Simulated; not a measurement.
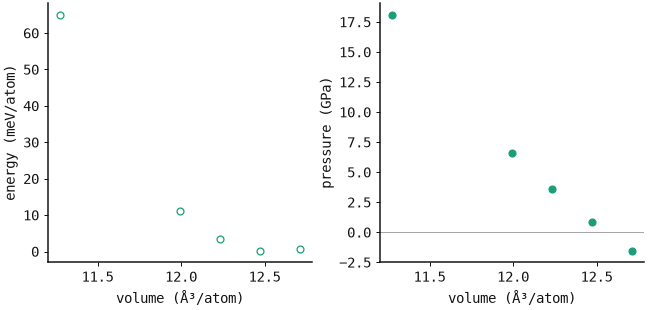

The figure shows the energy and pressure against volume for Cu, space group Cmcm (No. 63).

Starting cell:
```
Cu
1.0
     1.21846   -3.97638    0.00000
     1.21846    3.97638    0.00000
     0.00000    0.00000    2.47550
Cu
2
Direct
  0.86613 0.13387 0.75000
  0.13387 0.86613 0.25000
```

Computed with an electronic-structure code: all-electron LAPW DFT, no spin polarisation; energies at scaled volumes of the given cell, shape and fractions fixed, counted from the fit's minimum, third-order Birch-Murnaghan fit. Level: PBE.

k mesh 11×11×11; occupations Fermi–Dirac; smearing width 0.05 eV; potentials all electron LAPW, scalar relativistic; program settings basis error eV/atom 0.0005.

The points at volume 11.51 Å³/atom and 11.75 Å³/atom are left out of the plot. What values does the calculation give there?

```csv
volume (Å³/atom),energy (meV/atom),pressure (GPa)
11.51,41.16,13.80
11.75,23.42,9.99
```

Limits of the calculation: shape and atomic fractions are frozen while scaling, which makes layered, chain and framework solids too stiff.

Time and hardware: the PBE equation of state behind this (2 atoms in its input) needed 7 min of wall time on one thread of Arm Neoverse V1. The host was shared, and the program was a development build.
